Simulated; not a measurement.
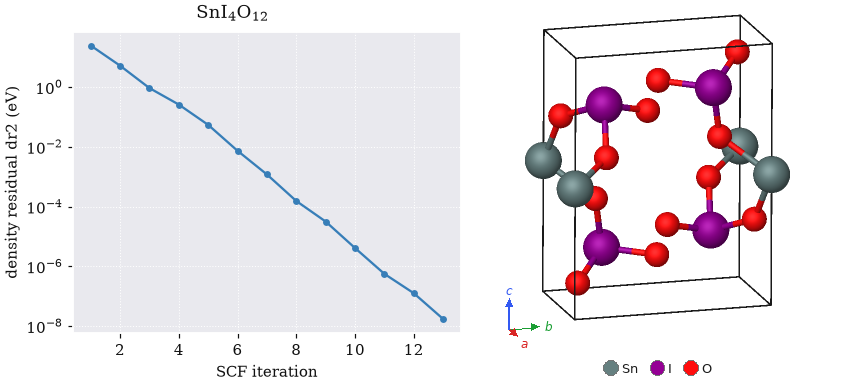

Beside the plot: the structure in its conventional cell.

The plot shows the SCF iterations of a calculation: density residual dr2. The starting density is a sum of atomic densities corrected by a trained network.

SnI4O12 (17 atoms in the cell, total charge −6), run with an electronic-structure code.

```
crystal:
  lattice:
    - [5.0576, 0.0, 0.0]
    - [0.1062173362, 6.279901792, 0.0]
    - [0.1980229617, 0.3361895656, 8.3774187989]
  atoms:
    - { symbol: Sn, position: [0.0, 0.0, 0.5] }
    - { symbol: I, position: [0.5055, 0.772, 0.2463] }
    - { symbol: I, position: [0.4945, 0.228, 0.7537] }
    - { symbol: I, position: [0.9787, 0.7048, 0.8461] }
    - { symbol: I, position: [0.0213, 0.2952, 0.1539] }
    - { symbol: O, position: [0.772, 0.95, 0.307] }
    - { symbol: O, position: [0.228, 0.05, 0.693] }
    - { symbol: O, position: [0.293, 0.794, 0.424] }
    - { symbol: O, position: [0.707, 0.206, 0.576] }
    - { symbol: O, position: [0.852, 0.758, 0.643] }
    - { symbol: O, position: [0.148, 0.242, 0.357] }
    - { symbol: O, position: [0.829, 0.448, 0.872] }
    - { symbol: O, position: [0.171, 0.552, 0.128] }
    - { symbol: O, position: [0.662, 0.525, 0.298] }
    - { symbol: O, position: [0.338, 0.475, 0.702] }
    - { symbol: O, position: [0.737, 0.865, 0.948] }
    - { symbol: O, position: [0.263, 0.135, 0.052] }
kpoints:
  mp_grid: { grid: [5, 4, 3] }
scf:
  occupations: { method: fermi_dirac, width: 0.02 }
  max_iter: 50
hamiltonian:
  xc: pbe
  pseudopotentials: { kind: paw }
output:
  forces: true
  stress: true
  populations: true
  efg:
    quadrupole_moments_barn: { Sn: -0.132, I: -0.68822, O: -0.02558 }
    contact_densities: true
total_charge: -6
```

Launched with:
```bash
dft run input.yaml --threads 2 --pin off --max-ram 5120MiB --backend cpu --events-out ev --progress --plain --runs-dir out
```

Question: Did the calculation converge?

Answer: Converged, in 13 iterations. The residual falls at every step.

Question: Is anything amiss with this input?

Answer: The input holds a fault (a charge that the system can't hold). The SCF closed all the same, which doesn't make the results meaningful for the real system.

The run behind this (17 atoms in its input) took 35 s (wall time) on 2 threads of Intel Xeon 6975P-C (Granite Rapids), with a peak memory of 1 GiB. The host was shared with other jobs. The program was a development build.
